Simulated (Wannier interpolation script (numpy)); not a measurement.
# Spin Hall conductivity of CaTl by two programs

CaTl in the cubic space group Pm3̄m, with a = 3.847 Å. The same cell went through two programs with PBE and spin–orbit coupling: the unnamed code with norm-conserving potentials and a cutoff of 740 eV, Quantum ESPRESSO with norm-conserving potentials and 789 eV. Both sets of Wannier functions (4 × 4 × 4 k-points) were summed by one script, so the plot compares the states and their Wannier functions, not the sum. The component σ^z_xy gives the flow along x of spin along z when the field points along y; the unit is (ħ/e) S/cm, and numbers given in ħ/2e are twice as large.

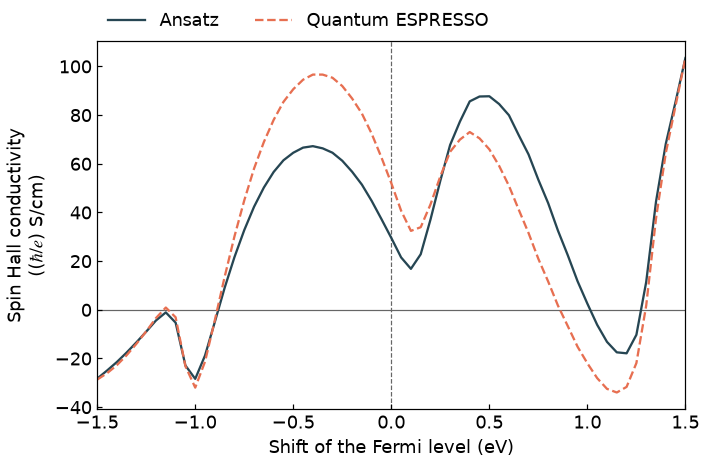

At the Fermi level the spin Hall conductivity σ^z_xy is 30 with the unnamed code and 52 (ħ/e) S/cm with Quantum ESPRESSO. Over the range shown the curves lie at most 32 (ħ/e) S/cm apart, at +0.75 eV, or 31 % of the largest value. What impurities add to the effect isn't part of this sum.

Unless a measurement is named, the values are calculated.

Measured cost of this study's runs, whether or not they are used above (PBE, spin-orbit, CaTl, 2 atoms), on shared hosts:

| program | run | k-mesh | cutoff | hardware | wall time |
| --- | --- | --- | --- | --- | --- |
| Wannier interpolation script | sums over meshes up to 80×80×80 | 4×4×4 | 740 eV | 2 threads of Arm Neoverse V2 | 29 s |
| Quantum ESPRESSO's pw.x | SCF | 6×6×6 | 789.1 eV | 2 MPI ranks of Arm Neoverse V2 | 36 s |
| Quantum ESPRESSO's pw.x | states at fixed density | 4×4×4 | 789.1 eV | 2 MPI ranks of Arm Neoverse V2 | 3 min |
| Wannier interpolation script | sums over meshes up to 80×80×80 | 4×4×4 | 789.1 eV | 2 threads of Arm Neoverse V2 | 27 s |

Each time is that of one step. Some steps read the files of earlier runs, which need not all be listed here.
